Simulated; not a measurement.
# GaCl2 (doublet): PBE, r2SCAN, PBE0, B3LYP, wB97M-V over vertical spin and charge gaps and displaced geometries, cc-pVDZ

Aim: run GaCl2 (doublet) with these functionals over vertical spin and charge gaps and displaced geometries, and hold them against the top wave-function level at the same points.

Method: cc-pVDZ, all electrons in the functionals; program: unnamed code, Gaussian basis.

The runs, in order: PBE, r2SCAN, PBE0, B3LYP, wB97M-V, at charge 0, doublet; charge 0, quartet; charge 1, singlet; charge 1, triplet; displaced geometry v1; displaced geometry v2.

34 further runs of the same task are left out: 12 for a known fault of the program, 10 that didn't finish, 12 set aside as unsound or not needed. Runs told in other sessions of the task aren't counted.

### Step 1. The system

The geometry is a PBE0/def2-TZVP stationary point (not a proven minimum). No spin-orbit coupling is included. The filled d shell of Ga may be among the frozen orbitals whatever the setting's name suggests.

3 atoms, charge 0, spin multiplicity 2.

Atoms are counted from 1 here; the program's logs count them from 0.

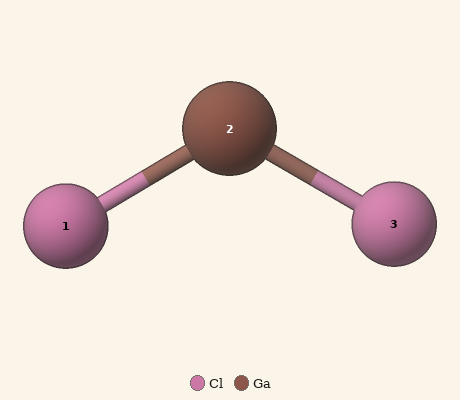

The structure; chlorine pink, gallium brown; atoms are numbered from 1 in the order of the file.

No dispersion term is added; wB97M-V holds VV10 nonlocal correlation. B3LYP takes the VWN-RPA correlation.

The geometry shown and the zero of energy belong to the point charge 0, doublet. The yardstick, UCCSDT(Q), and other wave-function levels (R restricted, U unrestricted, valence and pair active spaces) come from earlier runs.

### Step 2. PBE, charge 0, doublet

Contents of in.yaml:

```yaml
crystal:
  periodic: [false, false, false]
  atoms:
    - {symbol: Cl, position_ang: [0.000000, -0.542913, 1.861701]}
    - {symbol: Ga, position_ang: [0.000000, 0.552125, 0.000000]}
    - {symbol: Cl, position_ang: [0.000000, -0.542913, -1.861701]}
basis:
  gaussian: {orbitals: cc-pVDZ}
magnetization: {spin_polarized: true, initial_magnetization: 1}
hamiltonian: {xc: {name: PBE}}
output: {orbitals: {seedname: orbitals}}
```

Launch:

```bash
$ dft run in.yaml --threads 1 --pin off --events-out ev --progress --plain --max-ram 2393MiB
```

What it wrote (excerpt; [...] marks lines left out):

```text
Functional definition: PBE
  name "PBE"
  cite "Perdew, Burke & Ernzerhof, Phys. Rev. Lett. 77, 3865 (1996) doi:10.1103/PhysRevLett.77.3865"
  parent pbe
[...]
712 factors; integrals over basis functions are off by at most 4.1e-4 eV
[...]
mean field -77406.62058423 eV, -2844.6408383787 hartree, gradient 5.9e-5 eV, S^2 0.751780; 0 other end points of the search recorded, 0 dependent functions left out
reference -77406.62061569 eV, -2844.6408395349 hartree; 33, 32 occupied and 30, 31 virtual orbitals, 712 factors
Total energy: -77406.62061569 eV, -2844.6408395349 hartree
```

It took 2.4 s on 1 thread of Arm Neoverse V2, shared host.

From the report: ⟨S²⟩ of the determinant 0.752 (pure doublet: 0.75).

### Step 3. PBE, charge 0, quartet

Changes to in.yaml since step 2:

```diff
@@ -8,3 +8,3 @@
   gaussian: {orbitals: cc-pVDZ}
-magnetization: {spin_polarized: true, initial_magnetization: 1}
+magnetization: {spin_polarized: true, initial_magnetization: 3}
 hamiltonian: {xc: {name: PBE}}
```

The command is unchanged.

What it wrote (excerpt; [...] marks lines left out):

```text
Functional definition: PBE
  name "PBE"
  cite "Perdew, Burke & Ernzerhof, Phys. Rev. Lett. 77, 3865 (1996) doi:10.1103/PhysRevLett.77.3865"
  parent pbe
[...]
712 factors; integrals over basis functions are off by at most 4.1e-4 eV
[...]
mean field -77401.17855653 eV, -2844.4408475495 hartree, gradient 6.9e-7 eV, S^2 3.752122; 12 other end points of the search recorded, 0 dependent functions left out
reference -77401.17859166 eV, -2844.4408488403 hartree; 34, 31 occupied and 29, 32 virtual orbitals, 712 factors
Total energy: -77401.17859166 eV, -2844.4408488403 hartree
```

Run time: 13 s. Hardware: 1 thread of Arm Neoverse V2, shared host.

From the report: ⟨S²⟩ of the determinant 3.752 (pure quartet: 3.75).

From charge 0, doublet: +5.442 eV.

### Step 4. PBE, charge 1, singlet

Changes to in.yaml since step 3:

```diff
@@ -8,3 +8,3 @@
   gaussian: {orbitals: cc-pVDZ}
-magnetization: {spin_polarized: true, initial_magnetization: 3}
+total_charge: 1
 hamiltonian: {xc: {name: PBE}}
```

Same command.

What it wrote (excerpt; [...] marks lines left out):

```text
Functional definition: PBE
  name "PBE"
  cite "Perdew, Burke & Ernzerhof, Phys. Rev. Lett. 77, 3865 (1996) doi:10.1103/PhysRevLett.77.3865"
  parent pbe
[...]
712 factors; integrals over basis functions are off by at most 4.1e-4 eV
[...]
mean field -77397.53303553 eV, -2844.3068771235 hartree, gradient 2.8e-5 eV, S^2 0.000000; 0 other end points of the search recorded, 0 dependent functions left out
reference -77397.53306710 eV, -2844.3068782838 hartree; 32, 32 occupied and 31, 31 virtual orbitals, 712 factors
Total energy: -77397.53306710 eV, -2844.3068782838 hartree
```

Wall time 1.4 s (1 thread of Arm Neoverse V2, shared host).

From charge 0, doublet: +9.088 eV.

### Step 5. PBE, charge 1, triplet

Changes to in.yaml since step 4:

```diff
@@ -9,2 +9,3 @@
 total_charge: 1
+magnetization: {spin_polarized: true, initial_magnetization: 2}
 hamiltonian: {xc: {name: PBE}}
```

The command is unchanged.

What it wrote (excerpt; [...] marks lines left out):

```text
Functional definition: PBE
  name "PBE"
  cite "Perdew, Burke & Ernzerhof, Phys. Rev. Lett. 77, 3865 (1996) doi:10.1103/PhysRevLett.77.3865"
  parent pbe
[...]
712 factors; integrals over basis functions are off by at most 4.1e-4 eV
[...]
mean field -77395.65269413 eV, -2844.2377758516 hartree, gradient 3.8e-6 eV, S^2 2.002734; 12 other end points of the search recorded, 0 dependent functions left out
reference -77395.65272590 eV, -2844.2377770191 hartree; 33, 31 occupied and 30, 32 virtual orbitals, 712 factors
Total energy: -77395.65272590 eV, -2844.2377770191 hartree
```

It took 11 s on 1 thread of Arm Neoverse V2, shared host.

From the report: ⟨S²⟩ of the determinant 2.003 (pure triplet: 2.00).

From charge 0, doublet: +10.968 eV.

### Step 6. PBE, displaced geometry v1

Contents of in.yaml:

```yaml
crystal:
  periodic: [false, false, false]
  atoms:
    - {symbol: Cl, position_ang: [-0.011469, -0.545792, 1.880785]}
    - {symbol: Ga, position_ang: [-0.012302, 0.533103, 0.007931]}
    - {symbol: Cl, position_ang: [0.035662, -0.502625, -1.896383]}
basis:
  gaussian: {orbitals: cc-pVDZ}
magnetization: {spin_polarized: true, initial_magnetization: 1}
hamiltonian: {xc: {name: PBE}}
output: {orbitals: {seedname: orbitals}}
```

The command is unchanged.

What it wrote (excerpt; [...] marks lines left out):

```text
Functional definition: PBE
  name "PBE"
  cite "Perdew, Burke & Ernzerhof, Phys. Rev. Lett. 77, 3865 (1996) doi:10.1103/PhysRevLett.77.3865"
  parent pbe
[...]
712 factors; integrals over basis functions are off by at most 4.0e-4 eV
[...]
mean field -77406.62479627 eV, -2844.6409931682 hartree, gradient 5.5e-6 eV, S^2 0.751810; 0 other end points of the search recorded, 0 dependent functions left out
reference -77406.62482782 eV, -2844.6409943276 hartree; 33, 32 occupied and 30, 31 virtual orbitals, 712 factors
Total energy: -77406.62482782 eV, -2844.6409943276 hartree
```

Wall time 2.3 s (1 thread of Arm Neoverse V2, shared host).

From the report: ⟨S²⟩ of the determinant 0.752 (pure doublet: 0.75).

From charge 0, doublet: -0.004 eV.

### Step 7. PBE, displaced geometry v2

Contents of in.yaml:

```yaml
crystal:
  periodic: [false, false, false]
  atoms:
    - {symbol: Cl, position_ang: [0.103993, -0.541002, 1.855092]}
    - {symbol: Ga, position_ang: [-0.060882, 0.562410, 0.004985]}
    - {symbol: Cl, position_ang: [0.015739, -0.565052, -1.864896]}
basis:
  gaussian: {orbitals: cc-pVDZ}
magnetization: {spin_polarized: true, initial_magnetization: 1}
hamiltonian: {xc: {name: PBE}}
output: {orbitals: {seedname: orbitals}}
```

Same command.

What it wrote (excerpt; [...] marks lines left out):

```text
Functional definition: PBE
  name "PBE"
  cite "Perdew, Burke & Ernzerhof, Phys. Rev. Lett. 77, 3865 (1996) doi:10.1103/PhysRevLett.77.3865"
  parent pbe
[...]
712 factors; integrals over basis functions are off by at most 4.0e-4 eV
[...]
mean field -77406.63120245 eV, -2844.6412285909 hartree, gradient 6.8e-6 eV, S^2 0.751803; 0 other end points of the search recorded, 0 dependent functions left out
reference -77406.63123385 eV, -2844.6412297449 hartree; 33, 32 occupied and 30, 31 virtual orbitals, 712 factors
Total energy: -77406.63123385 eV, -2844.6412297449 hartree
```

It took 2.3 s on 1 thread of Arm Neoverse V2, shared host.

From the report: ⟨S²⟩ of the determinant 0.752 (pure doublet: 0.75).

From charge 0, doublet: -0.011 eV.

### Step 8. r2SCAN, charge 0, doublet

Contents of in.yaml:

```yaml
crystal:
  periodic: [false, false, false]
  atoms:
    - {symbol: Cl, position_ang: [0.000000, -0.542913, 1.861701]}
    - {symbol: Ga, position_ang: [0.000000, 0.552125, 0.000000]}
    - {symbol: Cl, position_ang: [0.000000, -0.542913, -1.861701]}
basis:
  gaussian: {orbitals: cc-pVDZ}
magnetization: {spin_polarized: true, initial_magnetization: 1}
hamiltonian: {xc: {name: r2SCAN}}
```

The command is unchanged.

What it wrote (excerpt; [...] marks lines left out):

```text
Functional definition: r2SCAN
  name "r2SCAN"
  cite "Furness, Kaplan, Ning, Perdew & Sun, J. Phys. Chem. Lett. 11, 8208 (2020) doi:10.1021/acs.jpclett.0c02405"
  cite "Furness, Kaplan, Ning, Perdew & Sun, J. Phys. Chem. Lett. 11, 9248 (2020) doi:10.1021/acs.jpclett.0c03077"
  parent r2scan
[...]
712 factors; integrals over basis functions are off by at most 4.1e-4 eV
[...]
mean field -77422.89721356 eV, -2845.2389934738 hartree, gradient 6.0e-5 eV, S^2 0.753683; 0 other end points of the search recorded, 0 dependent functions left out
reference -77422.89722448 eV, -2845.2389938750 hartree; 33, 32 occupied and 30, 31 virtual orbitals, 712 factors
Total energy: -77422.89722448 eV, -2845.2389938750 hartree
```

Wall time 6 s (1 thread of Arm Neoverse V2, shared host).

From the report: ⟨S²⟩ of the determinant 0.754 (pure doublet: 0.75).

### Step 9. r2SCAN, charge 0, quartet

Changes to in.yaml since step 8:

```diff
@@ -8,3 +8,3 @@
   gaussian: {orbitals: cc-pVDZ}
-magnetization: {spin_polarized: true, initial_magnetization: 1}
+magnetization: {spin_polarized: true, initial_magnetization: 3}
 hamiltonian: {xc: {name: r2SCAN}}
```

The command is unchanged.

What it wrote (excerpt; [...] marks lines left out):

```text
Functional definition: r2SCAN
  name "r2SCAN"
  cite "Furness, Kaplan, Ning, Perdew & Sun, J. Phys. Chem. Lett. 11, 8208 (2020) doi:10.1021/acs.jpclett.0c02405"
  cite "Furness, Kaplan, Ning, Perdew & Sun, J. Phys. Chem. Lett. 11, 9248 (2020) doi:10.1021/acs.jpclett.0c03077"
  parent r2scan
[...]
712 factors; integrals over basis functions are off by at most 4.1e-4 eV
[...]
mean field -77417.39629389 eV, -2845.0368384044 hartree, gradient 2.6e-7 eV, S^2 3.754448; 12 other end points of the search recorded, 0 dependent functions left out
reference -77417.39630615 eV, -2845.0368388552 hartree; 34, 31 occupied and 29, 32 virtual orbitals, 712 factors
Total energy: -77417.39630615 eV, -2845.0368388552 hartree
```

It took 54 s on 1 thread of Arm Neoverse V2, shared host.

From the report: ⟨S²⟩ of the determinant 3.754 (pure quartet: 3.75).

From charge 0, doublet: +5.501 eV.

### Step 10. r2SCAN, charge 1, singlet

Changes to in.yaml since step 9:

```diff
@@ -8,3 +8,4 @@
   gaussian: {orbitals: cc-pVDZ}
-magnetization: {spin_polarized: true, initial_magnetization: 3}
+total_charge: 1
 hamiltonian: {xc: {name: r2SCAN}}
+output: {forces: true}
```

Launched as before.

What it wrote (excerpt; [...] marks lines left out):

```text
Functional definition: r2SCAN
  name "r2SCAN"
  cite "Furness, Kaplan, Ning, Perdew & Sun, J. Phys. Chem. Lett. 11, 8208 (2020) doi:10.1021/acs.jpclett.0c02405"
  cite "Furness, Kaplan, Ning, Perdew & Sun, J. Phys. Chem. Lett. 11, 9248 (2020) doi:10.1021/acs.jpclett.0c03077"
  parent r2scan
[...]
712 factors; integrals over basis functions are off by at most 4.1e-4 eV
[...]
reference -77413.50598438 eV, -2844.8938721672 hartree; 32, 32 occupied and 31, 31 virtual orbitals, 712 factors
Total energy: -77413.50598438 eV, -2844.8938721672 hartree
Atom 0 at     0.000000    -0.542913     1.861701 Å, force    -0.000000     1.300115    -0.866314 eV/Å
Atom 1 at     0.000000     0.552125     0.000000 Å, force     0.000000    -2.600230    -0.000000 eV/Å
Atom 2 at     0.000000    -0.542913    -1.861701 Å, force     0.000000     1.300115     0.866314 eV/Å
Dipole moment:    -0.000000     0.642394     0.000000 e Å
```

It took 3.9 s on 1 thread of Arm Neoverse V2, shared host.

From charge 0, doublet: +9.391 eV.

### Step 11. r2SCAN, charge 1, triplet

Changes to in.yaml since step 10:

```diff
@@ -9,3 +9,3 @@
 total_charge: 1
+magnetization: {spin_polarized: true, initial_magnetization: 2}
 hamiltonian: {xc: {name: r2SCAN}}
-output: {forces: true}
```

The command is unchanged.

What it wrote (excerpt; [...] marks lines left out):

```text
Functional definition: r2SCAN
  name "r2SCAN"
  cite "Furness, Kaplan, Ning, Perdew & Sun, J. Phys. Chem. Lett. 11, 8208 (2020) doi:10.1021/acs.jpclett.0c02405"
  cite "Furness, Kaplan, Ning, Perdew & Sun, J. Phys. Chem. Lett. 11, 9248 (2020) doi:10.1021/acs.jpclett.0c03077"
  parent r2scan
[...]
712 factors; integrals over basis functions are off by at most 4.1e-4 eV
[...]
mean field -77411.65087433 eV, -2844.8256981301 hartree, gradient 2.4e-6 eV, S^2 2.006280; 12 other end points of the search recorded, 0 dependent functions left out
reference -77411.65088506 eV, -2844.8256985246 hartree; 33, 31 occupied and 30, 32 virtual orbitals, 712 factors
Total energy: -77411.65088506 eV, -2844.8256985246 hartree
```

Wall time 43 s (1 thread of Arm Neoverse V2, shared host).

From the report: ⟨S²⟩ of the determinant 2.006 (pure triplet: 2.00).

From charge 0, doublet: +11.246 eV.

### Step 12. r2SCAN, displaced geometry v1

Contents of in.yaml:

```yaml
crystal:
  periodic: [false, false, false]
  atoms:
    - {symbol: Cl, position_ang: [-0.011469, -0.545792, 1.880785]}
    - {symbol: Ga, position_ang: [-0.012302, 0.533103, 0.007931]}
    - {symbol: Cl, position_ang: [0.035662, -0.502625, -1.896383]}
basis:
  gaussian: {orbitals: cc-pVDZ}
magnetization: {spin_polarized: true, initial_magnetization: 1}
hamiltonian: {xc: {name: r2SCAN}}
output: {forces: true}
```

The command is unchanged.

What it wrote:

```text
Functional definition: r2SCAN
  name "r2SCAN"
  cite "Furness, Kaplan, Ning, Perdew & Sun, J. Phys. Chem. Lett. 11, 8208 (2020) doi:10.1021/acs.jpclett.0c02405"
  cite "Furness, Kaplan, Ning, Perdew & Sun, J. Phys. Chem. Lett. 11, 9248 (2020) doi:10.1021/acs.jpclett.0c03077"
  parent r2scan
  parameter k0 = 0.174
  parameter k1 = 0.065
  parameter a1 = 4.9479
  exchange = r2scan_x(k0 = k0, k1 = k1, a1 = a1)
  correlation = r2scan_c
712 factors; integrals over basis functions are off by at most 4.0e-4 eV
mean field evaluation 1: about -77421.7146 eV, gradient 1.4e1 eV
mean field evaluation 2: about -77419.3924 eV, gradient 2.4e1 eV
mean field evaluation 4: about -77422.8983 eV, gradient 5.6e-1 eV
mean field evaluation 8: about -77422.8950 eV, gradient 3.2e-2 eV
mean field -77422.89497725 eV, -2845.2389112910 hartree, gradient 4.6e-5 eV, S^2 0.753750; 0 other end points of the search recorded, 0 dependent functions left out
the calculation of the forces begins
reference -77422.89498821 eV, -2845.2389116936 hartree; 33, 32 occupied and 30, 31 virtual orbitals, 712 factors
Total energy: -77422.89498821 eV, -2845.2389116936 hartree
Atom 0 at    -0.011469    -0.545792     1.880785 Å, force     0.001967    -0.180259     0.169469 eV/Å
Atom 1 at    -0.012302     0.533103     0.007931 Å, force    -0.006155     0.311809    -0.077020 eV/Å
Atom 2 at     0.035662    -0.502625    -1.896383 Å, force     0.004188    -0.131550    -0.092448 eV/Å
Dipole moment:    -0.007912     0.339592     0.010980 e Å
```

It took 7 s on 1 thread of Arm Neoverse V2, shared host.

From the report: ⟨S²⟩ of the determinant 0.754 (pure doublet: 0.75).

From charge 0, doublet: +0.002 eV.

### Step 13. r2SCAN, displaced geometry v2

Contents of in.yaml:

```yaml
crystal:
  periodic: [false, false, false]
  atoms:
    - {symbol: Cl, position_ang: [0.103993, -0.541002, 1.855092]}
    - {symbol: Ga, position_ang: [-0.060882, 0.562410, 0.004985]}
    - {symbol: Cl, position_ang: [0.015739, -0.565052, -1.864896]}
basis:
  gaussian: {orbitals: cc-pVDZ}
magnetization: {spin_polarized: true, initial_magnetization: 1}
hamiltonian: {xc: {name: r2SCAN}}
```

The command is unchanged.

What it wrote (excerpt; [...] marks lines left out):

```text
Functional definition: r2SCAN
  name "r2SCAN"
  cite "Furness, Kaplan, Ning, Perdew & Sun, J. Phys. Chem. Lett. 11, 8208 (2020) doi:10.1021/acs.jpclett.0c02405"
  cite "Furness, Kaplan, Ning, Perdew & Sun, J. Phys. Chem. Lett. 11, 9248 (2020) doi:10.1021/acs.jpclett.0c03077"
  parent r2scan
[...]
712 factors; integrals over basis functions are off by at most 4.0e-4 eV
[...]
mean field -77422.89994608 eV, -2845.2390938920 hartree, gradient 5.1e-5 eV, S^2 0.753759; 0 other end points of the search recorded, 0 dependent functions left out
reference -77422.89995698 eV, -2845.2390942924 hartree; 33, 32 occupied and 30, 31 virtual orbitals, 712 factors
Total energy: -77422.89995698 eV, -2845.2390942924 hartree
```

Run time: 6 s. Hardware: 1 thread of Arm Neoverse V2, shared host.

From the report: ⟨S²⟩ of the determinant 0.754 (pure doublet: 0.75).

From charge 0, doublet: -0.003 eV.

### Step 14. PBE0, charge 0, doublet

Contents of in.yaml:

```yaml
crystal:
  periodic: [false, false, false]
  atoms:
    - {symbol: Cl, position_ang: [0.000000, -0.542913, 1.861701]}
    - {symbol: Ga, position_ang: [0.000000, 0.552125, 0.000000]}
    - {symbol: Cl, position_ang: [0.000000, -0.542913, -1.861701]}
basis:
  gaussian: {orbitals: cc-pVDZ}
magnetization: {spin_polarized: true, initial_magnetization: 1}
hamiltonian: {xc: {name: PBE0}}
output: {orbitals: {seedname: orbitals}}
```

Launched as before.

What it wrote (excerpt; [...] marks lines left out):

```text
Functional definition: PBE0
  name "PBE0"
  cite "Adamo & Barone, J. Chem. Phys. 110, 6158 (1999) doi:10.1063/1.478522"
  cite "Perdew, Burke & Ernzerhof, Phys. Rev. Lett. 77, 3865 (1996) doi:10.1103/PhysRevLett.77.3865"
  parent pbe
[...]
712 factors; integrals over basis functions are off by at most 4.1e-4 eV
[...]
mean field -77409.77146231 eV, -2844.7566310124 hartree, gradient 1.1e-5 eV, S^2 0.752969; 0 other end points of the search recorded, 0 dependent functions left out
reference -77409.77148598 eV, -2844.7566318822 hartree; 33, 32 occupied and 30, 31 virtual orbitals, 712 factors
Total energy: -77409.77148598 eV, -2844.7566318822 hartree
```

Wall time 3.5 s (1 thread of Arm Neoverse V2, shared host).

From the report: ⟨S²⟩ of the determinant 0.753 (pure doublet: 0.75).

The fields below are evaluated on a grid from the run's orbitals.

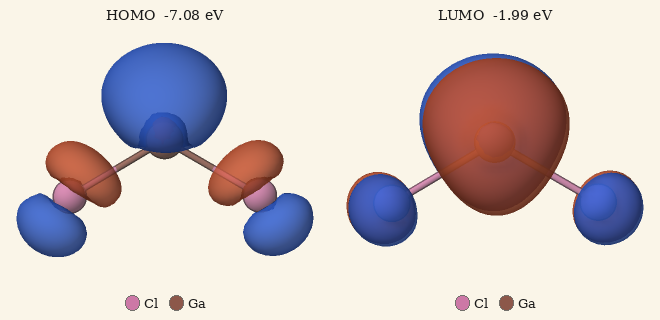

Frontier orbitals at PBE0/cc-pVDZ (alpha spin); each surface holds 70 % of the orbital's density, blue and red mark the sign.

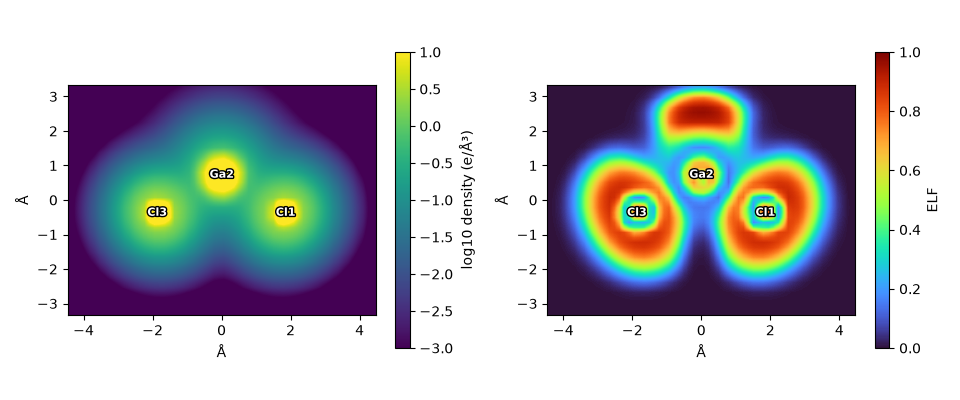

Density (left) and ELF (right) in a plane through or near 3 of the atoms.

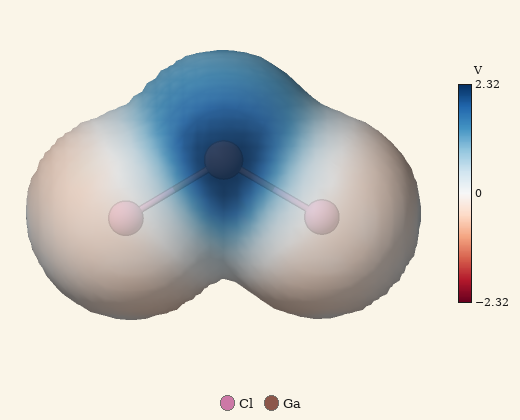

Electrostatic potential on the surface of density 0.002 e/bohr³; red is low, blue high. It runs from -0.46 V near Cl1 to 2.32 V near Ga2.

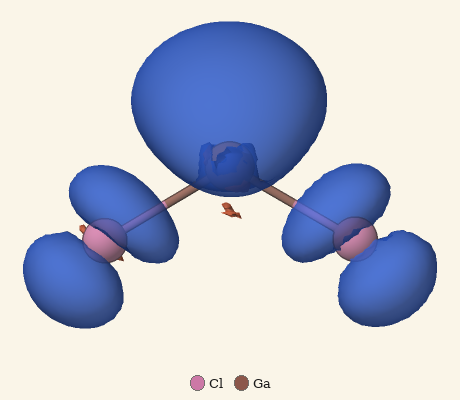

Spin density at ±0.01 e/Å³ (alpha excess blue, beta excess red).

### Step 15. PBE0, charge 0, quartet

Changes to in.yaml since step 14:

```diff
@@ -8,3 +8,3 @@
   gaussian: {orbitals: cc-pVDZ}
-magnetization: {spin_polarized: true, initial_magnetization: 1}
+magnetization: {spin_polarized: true, initial_magnetization: 3}
 hamiltonian: {xc: {name: PBE0}}
```

The command is unchanged.

What it wrote (excerpt; [...] marks lines left out):

```text
Functional definition: PBE0
  name "PBE0"
  cite "Adamo & Barone, J. Chem. Phys. 110, 6158 (1999) doi:10.1063/1.478522"
  cite "Perdew, Burke & Ernzerhof, Phys. Rev. Lett. 77, 3865 (1996) doi:10.1103/PhysRevLett.77.3865"
  parent pbe
[...]
712 factors; integrals over basis functions are off by at most 4.1e-4 eV
[...]
mean field -77404.01998811 eV, -2844.5452682339 hartree, gradient 6.1e-7 eV, S^2 3.753869; 4 other end points of the search recorded, 0 dependent functions left out
reference -77404.02001439 eV, -2844.5452691998 hartree; 34, 31 occupied and 29, 32 virtual orbitals, 712 factors
Total energy: -77404.02001439 eV, -2844.5452691998 hartree
```

Wall time 18 s (1 thread of Arm Neoverse V2, shared host).

From the report: ⟨S²⟩ of the determinant 3.754 (pure quartet: 3.75).

From charge 0, doublet: +5.751 eV.

[end of part 1 of 3]
